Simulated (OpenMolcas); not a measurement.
## Multiconfigurational calculation, with input and output: Cr⁴⁺

- system: Cr⁴⁺, among 8 point charges of −1.5 e at 1.87 Å, cube (Oh), whose field is part of the energies.
- method: state-averaged CASSCF, active space 2 electrons in the shell 3d, basis ANO-RCC-VDZP, DKH2 scalar Hamiltonian, spin-orbit coupling by RASSI with atomic mean-field integrals (OpenMolcas)

### The input
```
&GATEWAY
Coord
1

Cr 0.0 0.0 0.0
Basis=ANO-RCC-VDZP
Group=XYZ
NoMove
AngMom=0.0 0.0 0.0
AMFI
XField
4 Angstrom 0
1.079645 1.079645 1.079645 -1.500000
1.079645 1.079645 -1.079645 -1.500000
1.079645 -1.079645 1.079645 -1.500000
1.079645 -1.079645 -1.079645 -1.500000
&SEWARD
&RASSCF
FileOrb=start.orb
Symmetry=1
Spin=3
nActEl=2 0 0
Inactive=3 6
Ras2=5 0
CIRoot=10 10 1
SDav=10
CIMx=300
Iter=120 100
PrWF=0.3
OrbListing=Nothing
MaxOrb=0
>>> COPY $Project.JobIph JOB001
&RASSCF
FileOrb=start.orb
Symmetry=1
Spin=1
nActEl=2 0 0
Inactive=3 6
Ras2=5 0
CIRoot=15 15 1
SDav=15
CIMx=300
Iter=120 100
PrWF=0.3
OrbListing=Nothing
MaxOrb=0
>>> COPY $Project.JobIph JOB002
&RASSI
NrOfJobIphs=2 10 15
1 2 3 4 5 6 7 8 9 10
1 2 3 4 5 6 7 8 9 10 11 12 13 14 15
IphNames
JOB001
JOB002
EJob
SpinOrbit
DIPRint=1.0
SOCoupling=1000.0
Subsets=2
Property=9
'ANGMOM' 1 'ANGMOM' 2 'ANGMOM' 3 'MLTPL  1' 1 'MLTPL  1' 2 'MLTPL  1' 3
'AMFI' 1 'AMFI' 2 'AMFI' 3
SOProperty=3
'ANGMOM' 1 'ANGMOM' 2 'ANGMOM' 3
```

The file start.orb holds starting orbitals from an earlier step. A driver script formed the levels outside the program, from RASSI's spin-orbit matrix and the active-space energies, averaged over the components of each term or state.

Command:
```bash
OMP_NUM_THREADS=1 MOLCAS_MEM=1689 MOLCAS_PROJECT=a pymolcas a.inp > a.log  # once for each step of the input, in one work folder
```

### The program's output (extracts)
```
--- SEWARD ---
Basis set label: CR.ANO-RCC...5S4P2D1F.

      Electronic valence basis set:
      ------------------
      Associated Effective Charge  24.000000 au
      Associated Actual Charge     24.000000 au
      Nuclear Model: Point charge

      Shell  nPrim  nBasis  Cartesian Spherical Contaminant
         s      21       5        X
         p      15       4        X
         d      10       2                 X
         f       6       1                 X
                  Relativistic Douglas-Kroll-Hess integrals:
                    - DKH order of Hamiltonian: 2
                    - DKH order of Properties : 0
                  Atomic mean-field integrals
--- RASSCF ---
Wave function specifications:
      -----------------------------

      Number of closed shell electrons          18
      Number of electrons in active shells       2
      Max number of holes in RAS1 space          0
      Max nr of electrons in RAS3 space          0
      Number of inactive orbitals                9
      Number of active orbitals                  5
      Number of secondary orbitals              20
      Spin quantum number                      1.0
      State symmetry                             1
Orbital specifications:
      -----------------------

      Symmetry species                           1   2
                                                ag  au
      Frozen orbitals                            0   0
      Inactive orbitals                          3   6
      Active orbitals                            5   0
      RAS1 orbitals                              0   0
      RAS2 orbitals                              5   0
      RAS3 orbitals                              0   0
      Secondary orbitals                         7  13
      Deleted orbitals                           0   0
      Number of basis functions                 15  19
      Number of CSFs                            10
      Number of root(s) required                10
      Iter CI   SX   CI       RASSCF       Energy    max ROT     max BLB   max BLB  Level Ln srch  Step   QN
          iter iter root      energy       change     param      element    value   shift minimum  type update
 Nr of preliminary CI iterations:   1
      Total energies have been shifted. Add                -1000.00 au
        1   1    6    0   -59.12005907    0.00E+00  -2.93E-01*   4  10 2 -5.95E-01*  0.00   0.00    SX    NO
        2   1    6    0   -59.54394279   -4.24E-01*  3.38E-02    5  11 2  1.78E-01*  0.20   0.00    SX    NO
        3   1    5    0   -59.55617266   -1.22E-02* -1.97E-02    6  12 2 -2.10E-02*  0.14   0.00    SX    NO
        4   1    5    0   -59.55692923   -7.57E-04* -5.51E-03    5  11 2  1.08E-02*  0.16   0.00    SX    NO
        5   1    5    0   -59.55700852   -7.93E-05* -1.43E-03    4  10 2 -3.11E-03*  0.15   0.76    QN   YES
        6   1    3    0   -59.55701787   -9.34E-06* -1.55E-05    3  10 1  2.76E-05   0.15   1.00    QN   YES
        7   1    3    0   -59.55701787   -1.02E-09  -1.04E-06    3  10 1  5.28E-06   0.15   1.10    QN   YES
      Convergence after  7 iterations
        8   1    3    0   -59.55701787   -1.25E-11  -1.04E-06    3  10 1  2.28E-07   0.15   1.10    QN   YES
      Natural orbitals and occupation numbers for root  1
      sym 1:   0.000000   0.000000   1.000000   0.000000   1.000000
      Natural orbitals and occupation numbers for root  2
      sym 1:  -0.000000   0.997179   0.002821   0.002821   0.997179
      Natural orbitals and occupation numbers for root  3
      sym 1:   0.000000   0.995699   0.004301   0.995699   0.004301
::    RASSCF root number  1 Total energy:  -1059.59969449
::    RASSCF root number  2 Total energy:  -1059.58590618
::    RASSCF root number  3 Total energy:  -1059.58590618
::    RASSCF root number  4 Total energy:  -1059.58590618
::    RASSCF root number  5 Total energy:  -1059.57519316
::    RASSCF root number  6 Total energy:  -1059.57519316
::    RASSCF root number  7 Total energy:  -1059.57519316
::    RASSCF root number  8 Total energy:  -1059.49572872
::    RASSCF root number  9 Total energy:  -1059.49572872
::    RASSCF root number 10 Total energy:  -1059.49572872
--- RASSCF ---
Wave function specifications:
      -----------------------------

      Number of closed shell electrons          18
      Number of electrons in active shells       2
      Max number of holes in RAS1 space          0
      Max nr of electrons in RAS3 space          0
      Number of inactive orbitals                9
      Number of active orbitals                  5
      Number of secondary orbitals              20
      Spin quantum number                      0.0
      State symmetry                             1
Orbital specifications:
      -----------------------

      Symmetry species                           1   2
                                                ag  au
      Frozen orbitals                            0   0
      Inactive orbitals                          3   6
      Active orbitals                            5   0
      RAS1 orbitals                              0   0
      RAS2 orbitals                              5   0
      RAS3 orbitals                              0   0
      Secondary orbitals                         7  13
      Deleted orbitals                           0   0
      Number of basis functions                 15  19
      Number of CSFs                            15
      Number of root(s) required                15
      Iter CI   SX   CI       RASSCF       Energy    max ROT     max BLB   max BLB  Level Ln srch  Step   QN
          iter iter root      energy       change     param      element    value   shift minimum  type update
 Nr of preliminary CI iterations:   1
      Total energies have been shifted. Add                -1000.00 au
        1   1    3    0   -59.47212071    0.00E+00   1.66E-02    4  11 1 -8.62E-03*  0.15   0.00    SX    NO
        2   1    5    0   -59.47272277   -6.02E-04*  2.70E-03    6  10 2 -8.15E-03*  0.14   0.00    SX    NO
        3   1    5    0   -59.47275629   -3.35E-05* -1.19E-03    6  10 2  1.81E-03*  0.14   0.00    SX    NO
        4   1    4    0   -59.47275953   -3.24E-06*  3.53E-04    6  10 2 -6.82E-04*  0.14   0.00    SX    NO
        5   1    4    0   -59.47275987   -3.40E-07* -9.04E-05    6  10 2  2.13E-04*  0.14   0.75    QN   YES
        6   1    3    0   -59.47275991   -4.06E-08* -4.88E-07    3  10 1 -1.73E-06   0.14   1.00    QN   YES
        7   1    2    0   -59.47275991   -3.87E-12  -5.83E-08    3  10 1 -2.68E-07   0.14   1.03    QN   YES
      Convergence after  7 iterations
        8   1    2    0   -59.47275991    0.00E+00  -5.83E-08    6  10 2  1.89E-08   0.14   1.03    QN   YES
      Natural orbitals and occupation numbers for root  1
      sym 1:   0.048656   0.834891   0.834891   0.219888   0.061673
      Natural orbitals and occupation numbers for root  2
      sym 1:   0.000257   0.834891   0.834891   0.171489   0.158472
      Natural orbitals and occupation numbers for root  3
      sym 1:   0.686961   0.583906   0.409909   0.027019   0.292205
::    RASSCF root number  1 Total energy:  -1059.51992482
::    RASSCF root number  2 Total energy:  -1059.51992482
::    RASSCF root number  3 Total energy:  -1059.50836115
::    RASSCF root number  4 Total energy:  -1059.50836115
::    RASSCF root number  5 Total energy:  -1059.50836115
::    RASSCF root number  6 Total energy:  -1059.47791730
::    RASSCF root number  7 Total energy:  -1059.47352091
::    RASSCF root number  8 Total energy:  -1059.47352091
::    RASSCF root number  9 Total energy:  -1059.47352091
::    RASSCF root number 10 Total energy:  -1059.46673764
::    RASSCF root number 11 Total energy:  -1059.46673764
::    RASSCF root number 12 Total energy:  -1059.46348787
::    RASSCF root number 13 Total energy:  -1059.46348787
::    RASSCF root number 14 Total energy:  -1059.46348787
::    RASSCF root number 15 Total energy:  -1059.30404666
--- RASSI ---
SPIN-FREE ENERGIES:
  (Shifted by EMIN (a.u.) =      -1059.5996944871)

 SF State       Relative EMIN(au)   Rel lowest level(eV)    D:o, cm**(-1)      L_eff

     1             0.0000000000        0.0000000000              0.0000         3.0
     2             0.0137883055        0.3751989078           3026.1833         3.0
     3             0.0137883055        0.3751989078           3026.1833         3.0
     4             0.0137883055        0.3751989078           3026.1833         3.0
     5             0.0245013237        0.6667149825           5377.4190         3.0
     6             0.0245013237        0.6667149825           5377.4190         3.0
     7             0.0245013237        0.6667149825           5377.4190         3.0
    11             0.0797696680        2.1706432469          17507.4185         2.2
    12             0.0797696680        2.1706432469          17507.4185         2.2
    13             0.0913333386        2.4853067548          20045.3508         2.1
    14             0.0913333386        2.4853067548          20045.3508         2.1
    15             0.0913333386        2.4853067548          20045.3508         2.1
    10             0.1039657691        2.8290526987          22817.8488         1.0
     8             0.1039657691        2.8290526987          22817.8488         1.0
     9             0.1039657691        2.8290526987          22817.8488         1.0
    16             0.1217771901        3.3137261555          26727.0039         4.0
    17             0.1261735737        3.4333578485          27691.8986         4.0
    18             0.1261735737        3.4333578485          27691.8986         4.0
    19             0.1261735737        3.4333578485          27691.8986         4.0
    20             0.1329568483        3.6179401535          29180.6553         3.9
    21             0.1329568483        3.6179401535          29180.6553         3.9
    22             0.1362066177        3.7063708827          29893.8972         4.0
    23             0.1362066177        3.7063708827          29893.8972         4.0
    24             0.1362066177        3.7063708827          29893.8972         4.0
    25             0.2956478321        8.0449873514          64887.1990         0.1
     Dipole printing threshold changed to   1.00000000E+00
Eigenvalues of complex Hamiltonian:
   -----------------------------------
  (Shifted by EMIN (a.u.) =      -1059.5996944871)

 SO State       Relative EMIN(au)   Rel lowest level(eV)    D:o, cm**(-1)     J-value

     1            -0.0003755022        0.0000000000              0.0000         2.4
     2            -0.0003755022        0.0000000000              0.0000         2.4
     3            -0.0003755022        0.0000000000              0.0000         2.4
     4             0.0130062261        0.3641353781           2936.9499         2.4
     5             0.0134339000        0.3757729783           3030.8135         2.3
     6             0.0134339000        0.3757729783           3030.8135         2.3
     7             0.0134817225        0.3770742930           3041.3093         2.5
     8             0.0134817225        0.3770742930           3041.3093         2.5
     9             0.0134817225        0.3770742930           3041.3093         2.6
    10             0.0139827272        0.3907073269           3151.2671         2.6
    11             0.0139827272        0.3907073269           3151.2671         2.6
    12             0.0139827272        0.3907073269           3151.2671         2.7
    13             0.0235570407        0.6512376690           5252.5860         2.4
    14             0.0235570407        0.6512376690           5252.5860         2.4
    15             0.0235570407        0.6512376690           5252.5860         2.4
    16             0.0239772237        0.6626714303           5344.8055         2.8
    17             0.0239772237        0.6626714303           5344.8055         2.5
    18             0.0258269501        0.7130050503           5750.7736         3.3
    19             0.0258269501        0.7130050503           5750.7736         3.3
    20             0.0258269501        0.7130050503           5750.7736         2.2
    21             0.0267790878        0.7389140371           5959.7436         3.2
    22             0.0797016627        2.1790106630          17574.9062         1.9
    23             0.0797016627        2.1790106630          17574.9062         1.5
    24             0.0910170529        2.4869181172          20058.3473         1.8
    25             0.0910170529        2.4869181172          20058.3473         1.7
    26             0.0910170529        2.4869181172          20058.3473         1.3
    27             0.1023699295        2.7958456283          22550.0158         0.1
    28             0.1032046725        2.8185601403          22733.2207         0.7
    29             0.1032046725        2.8185601403          22733.2207         0.7
    30             0.1032046725        2.8185601403          22733.2207         1.0
    31             0.1048768767        2.8640631358          23100.2271         2.0
    32             0.1048768767        2.8640631358          23100.2271         1.0
    33             0.1051027381        2.8702091382          23149.7979         1.8
    34             0.1051027381        2.8702091382          23149.7979         1.8
    35             0.1051027381        2.8702091382          23149.7979         1.0
    36             0.1218050905        3.3247033008          26815.5406         3.2
    37             0.1261967017        3.4442051286          27779.3878         3.3
    38             0.1261967017        3.4442051286          27779.3878         2.9
    39             0.1261967017        3.4442051286          27779.3878         3.4
    40             0.1329922516        3.6291214610          29270.8386         3.1
    41             0.1329922516        3.6291214610          29270.8386         3.1
Weights of the five most important spin-orbit-free states for each spin-orbit state.

 SO State  Total energy (au)           Spin-free states, spin, and weights
 -------------------------------------------------------------------------------------------------------
    1        -0.000376       1 1.0  0.9744    4 1.0  0.0095    3 1.0  0.0080    2 1.0  0.0076   15 0.0  0.0001
    2        -0.000376       1 1.0  0.9744    2 1.0  0.0118    3 1.0  0.0086    4 1.0  0.0048   13 0.0  0.0002
    3        -0.000376       1 1.0  0.9744    4 1.0  0.0108    3 1.0  0.0086    2 1.0  0.0058   14 0.0  0.0002
    4         0.013006       4 1.0  0.3333    3 1.0  0.3333    2 1.0  0.3333    1 1.0  0.0000    6 1.0  0.0000
    5         0.013434       4 1.0  0.6165    2 1.0  0.2030    3 1.0  0.1136    7 1.0  0.0355    5 1.0  0.0214
    6         0.013434       3 1.0  0.5084    2 1.0  0.4191    6 1.0  0.0349    5 1.0  0.0226    7 1.0  0.0085
    7         0.013482       4 1.0  0.4759    3 1.0  0.2719    2 1.0  0.2042    1 1.0  0.0252    6 1.0  0.0094
    8         0.013482       4 1.0  0.4759    2 1.0  0.2718    3 1.0  0.2043    1 1.0  0.0252    6 1.0  0.0098
    9         0.013482       2 1.0  0.4760    3 1.0  0.4758    1 1.0  0.0252    7 1.0  0.0111    5 1.0  0.0080
   10         0.013983       4 1.0  0.4920    3 1.0  0.4899    7 1.0  0.0078    6 1.0  0.0058    5 1.0  0.0023
   11         0.013983       4 1.0  0.4918    2 1.0  0.4899    5 1.0  0.0079    6 1.0  0.0078    3 1.0  0.0023
   12         0.013983       2 1.0  0.4920    3 1.0  0.4918    7 1.0  0.0079    5 1.0  0.0057    6 1.0  0.0023
```

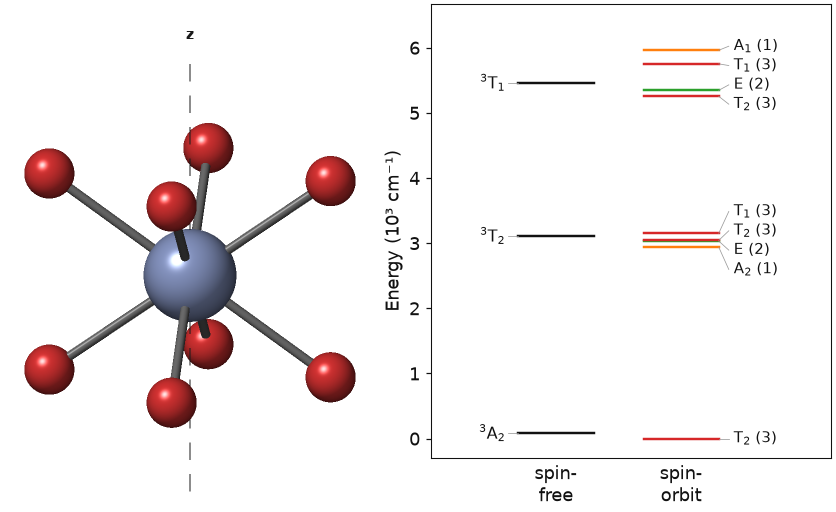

Cr⁴⁺ (3d²) among 8 point charges of −1.5 e at 1.87 Å, arranged as: cube (Oh), with its levels. Labels give the representation in O, Td, D4 or D3 as the site allows (double group for half-integer spin) where it could be assigned and, in brackets, the degeneracy; spin-free states, where drawn, share the zero of the spin-orbit levels. The ground level is T₂, 3-fold degenerate, 100 % from states of spin multiplicity 3. The next level lies at 2,940 cm⁻¹ (A₂). The lowest spin-free state is ³A₂, from the free-ion F term; of the same spin there follow at 3,030 cm⁻¹ (³T₂) and 5,380 cm⁻¹ (³T₁) above it. A ligand-field fit to the spin-free states gives |10Dq| = 3,160 cm⁻¹, B = 1,270 and C = 4,760 cm⁻¹ (rms misfit 70 cm⁻¹).

### Summary

```tsv
quantity	value
outcome	converged
energy of the lowest spin-free term	−1059.59969 hartree
energy of the lowest spin-orbit level	−1059.60007 hartree
largest spread among components of a term	0.0 cm⁻¹
hardware	1 thread of Arm Neoverse V1, 24 GiB of memory available, shared host
wall time	5.3 s
```

### Remarks

Without dynamic correlation the splittings between terms come out too large, often by 20 to 50 %. To bear in mind: point charges lack covalency, field too small at true ligand charges.
